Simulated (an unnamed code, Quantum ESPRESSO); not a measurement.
# The valence band of LaB6 as photoemission sees it, part 3 of 8

What would valence photoemission of LaB6 look like, and what sets its shape?

The unnamed code and Quantum ESPRESSO 7.5; DFT, PBEsol, plane-wave PAW, default files, scalar-relativistic (the session's first sound run).

So far. Step 2 (Self-consistent run, DOS and bands): The DOS rests on a finite mesh, so a small value at the Fermi level is uncertain. At the Fermi level the DOS is 0.86 states/eV a cell, and on the broadened curves B 2p holds 45 % of the total there. Step 4 (With a Hubbard U): Of the bands kept, 2 cross the Fermi level on this path.

## Step 5: With LDA

This step: DFT, LDA, plane-wave PAW, default files, scalar-relativistic (unnamed code).

The run is repeated with LDA on the same cell, to see how much the levels hang on the functional.

Input file input.yaml:

```yaml
crystal:
  lattice:
    - [4.157, 0.0, 0.0]
    - [0.0, 4.157, 0.0]
    - [0.0, 0.0, 4.157]
  atoms:
    - { symbol: La, position: [0.0, 0.0, 0.0] }
    - { symbol: B, position: [0.5, 0.5, 0.8025] }
    - { symbol: B, position: [0.5, 0.5, 0.1975] }
    - { symbol: B, position: [0.5, 0.8025, 0.5] }
    - { symbol: B, position: [0.8025, 0.5, 0.5] }
    - { symbol: B, position: [0.5, 0.1975, 0.5] }
    - { symbol: B, position: [0.1975, 0.5, 0.5] }
kpoints:
  mp_grid: { grid: [8, 8, 8] }
  band_path:
    path:
      - [[0.0, 0.0, 0.0], [0.0, 0.5, 0.0], [0.5, 0.5, 0.0], [0.0, 0.0, 0.0], [0.5, 0.5, 0.5], [0.0, 0.5, 0.0]]
      - [[0.5, 0.5, 0.5], [0.5, 0.5, 0.0]]
    npoints: 15
scf:
  occupations: { method: fermi_dirac, width: 0.05 }
  n_extra_bands: 18
hamiltonian:
  xc: lda
  pseudopotentials: { kind: paw }
output:
  forces: true
  stress: true
  dos:
    projected: true
    de: 0.05
    e_range: [-28, 12]
    nscf_kmesh: { grid: [14, 14, 14] }
  fatbands: true
```

The run is started by

```
$ dft run input.yaml --threads 2 --pin off --max-ram 6144MiB --backend cpu --events-out ev --progress --plain --runs-dir out
```

Numbers of over 12 decimals in the logs are rounded to 6 here.

Output:

```text
[...]
Crystal: 7 atoms, lattice volume = 71.836 Å³
Basis set: ecut = 420 eV, 1365 PW (Γ)
Bands: 33, of which v1, the nominal top of the filled ones, is band 15 counted from 1 (14 counted from 0)
Symmetry: 48 space group operations
[...]
k-points: 35 of 512
[...]
SCF iter   1: F=—  HF=-6978.694793 eV  |F-HF|=—  |Δ(HF+E_count)|=         —  Δρ=4.14e-3  dr2=8.66e-3  ethr=1.77e-3  ⟨swp⟩=5.3  Hψ=4955  notcnv=0  defer=80
[...]
SCF iter   6: F=-6978.691846 eV  HF=-6978.691846 eV  |F-HF|=2.92e-9  |Δ(HF+E_count)|=   2.90e-8  Δρ=4.02e-6  dr2=1.09e-8  ethr=3.45e-10  ⟨swp⟩=8.9  Hψ=5566  notcnv=0
SCF 1 converged in 6 iterations: F = -6978.691846 eV  dr2 = 1.09e-8
[...]
SCF converged after 6 iterations
Free energy (F): -6978.691846 eV
[...]
Internal energy: -6978.685010 eV  (E = F + TS)
E sigma→0 (E₀):  -6978.688428 eV
Entropy (-TS):   -0.006836 eV (-0.977 meV/atom)
Fermi energy:    11.730905 eV
[...]
--- Forces (eV/Å), atoms counted from 1 ---
  atom   1  La    -0.00000000     0.00000000     0.00000000
  atom   2  B     -0.00000000    -0.00000000    -0.76151663
  atom   3  B     -0.00000000     0.00000000     0.76151663
  atom   4  B      0.00000000    -0.76151663    -0.00000000
  atom   5  B     -0.76151663    -0.00000000     0.00000000
  atom   6  B     -0.00000000     0.76151663    -0.00000000
  atom   7  B      0.76151663     0.00000000     0.00000000
  max |Σ_I F_I| component: 7.77e-16 eV/Å
--- Stress (GPa, compression-positive) ---
       -7.964508       0.000000       0.000000
       -0.000000      -7.964508       0.000000
        0.000000       0.000000      -7.964508
  P = ⅓ Tr σ = -7.9645 GPa (-79.645 kbar)
--- Band table (eV; the first three rows and the last of 35) ---
  k-point 0: bands = [... 11 lower, 10.0848, 10.0848, 10.0848, 11.9675, 11.9675, 11.9675, 13.3134, 13.3134, ... 14 higher]
  k-point 1: bands = [... 11 lower, 9.6406, 9.6406, 10.1350, 11.3059, 12.4531, 12.4531, 13.3290, 13.5793, ... 14 higher]
  k-point 2: bands = [... 11 lower, 9.0014, 9.0014, 10.2638, 10.3333, 13.0567, 13.0567, 13.3213, 13.6554, ... 14 higher]
  k-point 34: bands = [... 11 lower, 9.4644, 9.4644, 9.4644, 13.2536, 13.4779, 13.4779, 13.4779, 13.5011, ... 14 higher]
```

The job ended after 9.5 s (2 threads of Arm Neoverse V2, shared host; peak memory 0.39 GiB).

This step gave:

```yaml
free_energy: -6978.6918 eV
energy_at_zero_smearing: -6978.6884 eV
smearing_term_ts: 0.006836 eV
fermi_energy: 11.73 eV
pressure: -7.965 GPa
share_of_occupied_states_in_no_projected_shell: 0.003 of the occupied states in the window
dos_at_the_fermi_level: 0.8802 states/eV/cell
```

Electronic bands along the path, in eV, zero at the Fermi level; # counts the bands kept:

```
    point     #6     #7     #8     #9    #10   #11   #12   #13
        Γ  -6.88  -1.72  -1.72  -1.72   0.16  0.16  0.16  1.51
        X  -3.36  -3.36  -3.17  -2.48  -1.34  1.41  1.60  1.60
        M  -4.37  -4.37  -2.86  -2.86   0.98  0.98  1.86  1.89
        Γ  -6.88  -1.72  -1.72  -1.72   0.16  0.16  0.16  1.51
        R  -4.62  -2.34  -2.34  -2.34   1.45  1.67  1.67  1.67
        X  -3.36  -3.36  -3.17  -2.48  -1.34  1.41  1.60  1.60
jump to R  -4.62  -2.34  -2.34  -2.34   1.45  1.67  1.67  1.67
        M  -4.37  -4.37  -2.86  -2.86   0.98  0.98  1.86  1.89
```

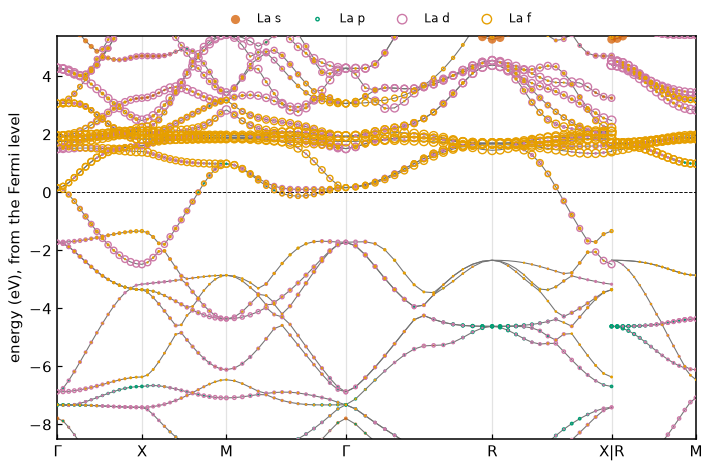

Electronic bands along the path; dots are coloured as in the legend, and their area grows with the weight.

The DOS has structure finer than the step of the table below, so its rows give means over 2 eV, whole bins alone (the curve runs from -18.9 to 6.58 eV). Peaks (eV: height): total -16.6: 12.4, -14.4: 9.33, 1.9: 38.1; B 2p -14.4: 4.91, -4.3: 3.37, -4.0: 3.64, -3.2: 3.58; B 2s -17.1: 0.537, -14.4: 3.20, -9.5: 1.75, 4.2: 0.452; La 5d 3.4: 3.32, 5.4: 1.66; La 4f 1.9: 36.2.

Table of DOS by E, zero at the Fermi level; means over each step; 7 of 9 lines; values in states/eV/cell:

```
E (eV)  total   B 2p    B 2s    La 5d    La 4f    La 6p    La 6s
   -16   2.00  0.127  0.0245  0.00683   2.7e-4        0  0.00640
   -14  0.990  0.487   0.358   0.0233   9.2e-4        0   0.0137
   -12      0      0       0        0        0        0        0
   -10   1.38  0.662   0.504   0.0787  0.00350   0.0679   0.0273
    -8   1.63  0.955   0.489   0.0952  0.00721   0.0661  0.00825
    -6   1.58   1.14   0.241    0.129   0.0112   0.0224   0.0157
    -4   3.27   2.72   0.154    0.263   0.0439   0.0623  0.00676
    -2   1.31   1.10  0.0270    0.121   0.0436  0.00419  0.00259
     0   1.12  0.445  0.0155    0.280    0.355  0.00233  0.00336
     2   7.89  0.667   0.119    0.808     6.24  0.00286  0.00802
     4   3.61  0.979   0.286     1.96    0.231  0.00480   0.0710
```

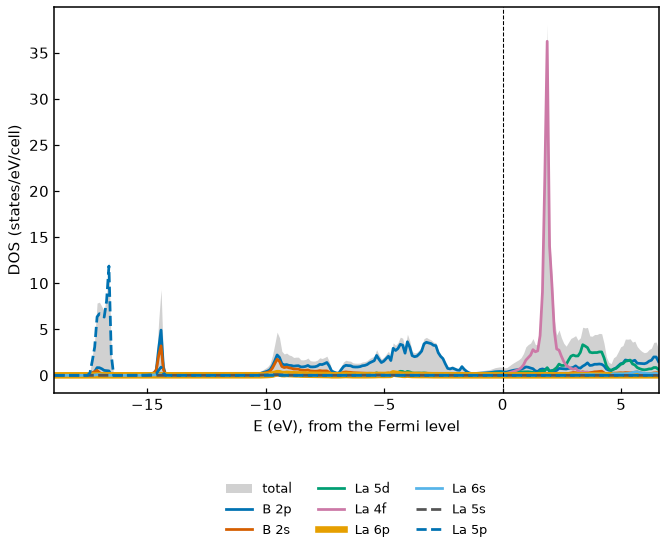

DOS against E.

Simulated valence spectra by photon energy, shown to 13 eV, since a deeper line would dwarf them at some energies; the 100 % can be that line's tail at the edge; this run's widths, added to any smearing of the DOS itself: Gaussian 0.3 eV, Lorentzian 0.2 eV. Intensity against binding energy, zero at the Fermi level; values in % of the maximum within 13 eV:

```
binding energy (eV)  21.2 eV  100 eV  1253.6 eV  1486.7 eV  8047.8 eV
                  0     13.9    49.7       45.3       41.5       11.9
                  2     28.6    35.2       32.4       30.7       11.1
                  4     96.2    76.7       77.0       75.5       36.6
                  6     39.3    39.3       38.2       37.6       24.8
                  8     38.9    50.8       40.8       39.6       22.7
                 10     22.2    34.6       39.7       40.7       56.1
                 12        -    1.52       4.08       4.44       6.86
```

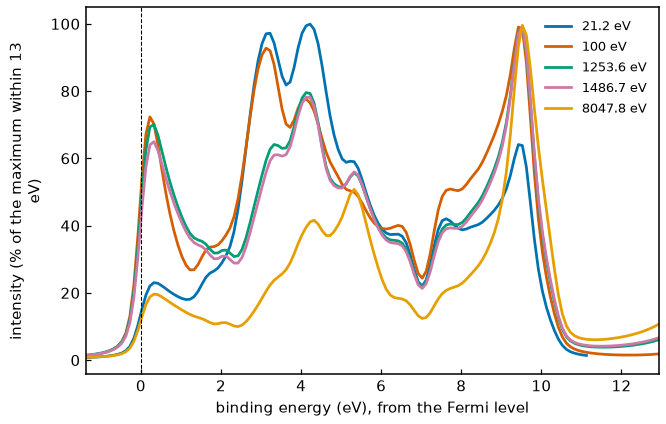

Intensity against binding energy.

Spectra as before, but with a recipe of its own (widths, and in some runs the light), which changes peak heights and what is resolved: Gaussian 0.3 eV, Lorentzian 0.2 eV plus 0 times the binding energy, unpolarised light, analyser at 54.7°, Fermi edge at 300 K; some photon energies differ too.

Side by side:

```
                               quantity  this run  base run  difference
DOS at the Fermi level (states/eV/cell)    0.8802     0.863      0.0172
```

## Step 6: A coarser DOS mesh

This step: DFT, PBEsol, plane-wave PAW, default files, scalar-relativistic (unnamed code).

A coarser mesh is cheaper; this run shows what it does to the DOS. The DOS is also smeared by Gaussians here, in place of tetrahedra.

input.yaml, the sections that differ from step 5:

```yaml
kpoints:
  mp_grid: { grid: [8, 8, 8] }
hamiltonian:
  xc: pbesol
  pseudopotentials: { kind: paw }
output:
  forces: true
  stress: true
  dos:
    projected: true
    de: 0.05
    e_range: [-28, 12]
    nscf_kmesh: { grid: [8, 8, 8] }
    method: { smearing: { sigma: 0.3, scheme: gaussian } }
# crystal, scf: as in step 5
```

Output:

```text
[...]
Crystal: 7 atoms, lattice volume = 71.836 Å³
Basis set: ecut = 420 eV, 1365 PW (Γ), exchange–correlation on 60×60×60 points (8 copies of the dense FFT grid, shifted against one another)
Bands: 33, of which v1, the nominal top of the filled ones, is band 15 counted from 1 (14 counted from 0)
Symmetry: 48 space group operations
[...]
k-points: 35 of 512
[...]
SCF iter   1: F=—  HF=-7081.217594 eV  |F-HF|=—  |Δ(HF+E_count)|=         —  Δρ=4.57e-3  dr2=2.32e-2  ethr=1.77e-3  ⟨swp⟩=5.3  Hψ=4998  notcnv=0  defer=76
[...]
SCF iter   6: F=-7081.209025 eV  HF=-7081.209025 eV  |F-HF|=1.47e-9  |Δ(HF+E_count)|=   1.30e-7  Δρ=5.00e-6  dr2=1.24e-8  ethr=3.45e-10  ⟨swp⟩=9.1  Hψ=5829  notcnv=0
SCF 1 converged in 6 iterations: F = -7081.209025 eV  dr2 = 1.24e-8
[...]
SCF converged after 6 iterations
Free energy (F): -7081.209025 eV
[...]
Internal energy: -7081.202346 eV  (E = F + TS)
E sigma→0 (E₀):  -7081.205686 eV
Entropy (-TS):   -0.006679 eV (-0.954 meV/atom)
Fermi energy:    11.888171 eV
[...]
--- Forces (eV/Å), atoms counted from 1 ---
  atom   1  La    -0.00000000     0.00000000     0.00000000
  atom   2  B      0.00000000     0.00000000    -0.63320892
  atom   3  B      0.00000000     0.00000000     0.63320892
  atom   4  B      0.00000000    -0.63320892     0.00000000
  atom   5  B     -0.63320892    -0.00000000    -0.00000000
  atom   6  B     -0.00000000     0.63320892     0.00000000
  atom   7  B      0.63320892     0.00000000     0.00000000
  max |Σ_I F_I| component: 2.06e-16 eV/Å
--- Stress (GPa, compression-positive) ---
       -3.836171       0.000000       0.000000
        0.000000      -3.836171       0.000000
        0.000000       0.000000      -3.836171
  P = ⅓ Tr σ = -3.8362 GPa (-38.362 kbar)
--- Band table (eV; the first three rows and the last of 35) ---
  k-point 0: bands = [... 11 lower, 10.2392, 10.2392, 10.2392, 12.1440, 12.1440, 12.1440, 13.4592, 13.4592, ... 14 higher]
  k-point 1: bands = [... 11 lower, 9.7921, 9.7921, 10.2906, 11.4577, 12.6406, 12.6406, 13.5033, 13.7951, ... 14 higher]
  k-point 2: bands = [... 11 lower, 9.1498, 9.1498, 10.4228, 10.4709, 13.2588, 13.2588, 13.5335, 13.8893, ... 14 higher]
  k-point 34: bands = [... 11 lower, 9.6463, 9.6463, 9.6463, 13.4735, 13.7163, 13.7163, 13.7163, 13.7418, ... 14 higher]
```

Wall time 3.5 s (2 threads); peak memory 0.38 GiB; 6.6 s of CPU time.

This step gave:

| Quantity | Value |
| --- | --- |
| free energy | -7081.2090 eV |
| energy at zero smearing | -7081.2057 eV |
| smearing term TS | 0.006679 eV |
| Fermi energy | 11.89 eV |
| pressure | -3.836 GPa |
| share of occupied states in no projected shell | 0.0028 of the occupied states in the window |
| DOS at the Fermi level | 0.7804 states/eV/cell |

The DOS has structure finer than the step of the table below, so its rows give means over 2 eV, whole bins alone (the curve runs from -19.6 to 6.58 eV). Peaks (eV: height): total -16.7: 7.13, -14.5: 3.32, -4.4: 3.86, 2.1: 17.1; B 2p -14.5: 1.65, -5.7: 1.69, -4.4: 3.14, -2.9: 3.26; B 2s -14.5: 1.17, -9.4: 1.18, -8.0: 0.702, -6.9: 0.397; La 5d 3.6: 2.83, 5.3: 1.29; La 4f 2.1: 15.7.

The DOS by E, zero at the Fermi level; means over each step; 7 of 9 lines; values in states/eV/cell:

```
E (eV)   total    B 2p    B 2s    La 5d    La 4f    La 6p    La 6s
   -18   0.850  0.0867  0.0611  0.00497   8.3e-5        0  0.00643
   -16    2.19   0.162  0.0581  0.00857   3.0e-4        0   0.0104
   -14   0.958   0.469   0.341   0.0225   9.0e-4        0   0.0114
   -12  7.5e-5  3.6e-5  2.6e-5   3.1e-6        0   5.5e-7   3.9e-6
   -10    1.39   0.663   0.514   0.0794  0.00357   0.0700   0.0262
    -8    1.63   0.949   0.488   0.0931  0.00706   0.0660  0.00987
    -6    1.52    1.09   0.244    0.123   0.0107   0.0211   0.0144
    -4    3.16    2.62   0.151    0.263   0.0407   0.0628  0.00746
    -2    1.47    1.24  0.0342    0.131   0.0448  0.00527  0.00281
     0    1.02   0.422  0.0151    0.272    0.285  0.00209  0.00336
     2    7.83   0.657   0.115    0.761     6.23  0.00304  0.00851
     4    3.71   0.979   0.292     1.98    0.304  0.00501   0.0683
```

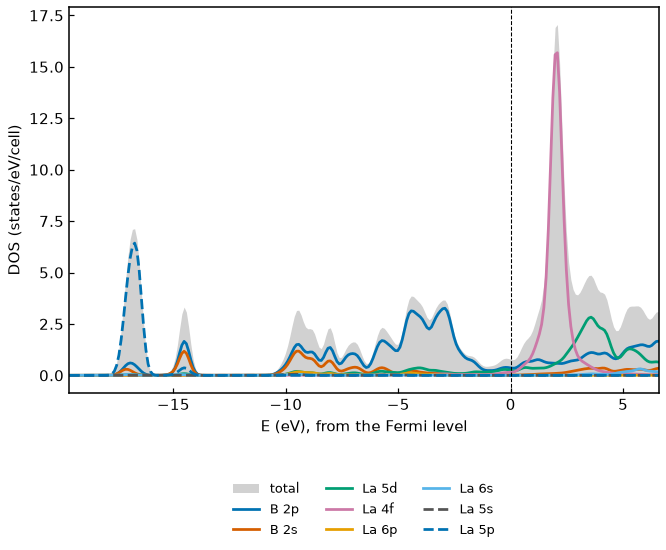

DOS, plotted against E.

The two runs compared:

```
                               quantity  this run  base run  difference
DOS at the Fermi level (states/eV/cell)    0.7804     0.863     -0.0826
```

[end of part 3 of 8]

[Logs are printed without paths, hosts, clocks, repeated set-up lines and the standing remarks that a program may print on its own settings, such as how far it seeks lower states.]

[Hosts, paths, dates, database ids (printed as entryN), source tags and the programs' standing remarks are cut or masked in the printed files.]

[Maps of the electrostatic potential energy from the unnamed code leave out the sawtooth potential of an applied field or a dipole correction, so their vacuum need not be flat; work functions include it.]

[Peak lists hold at most the 14 tallest peaks of each spectrum; further lines can be left out.]
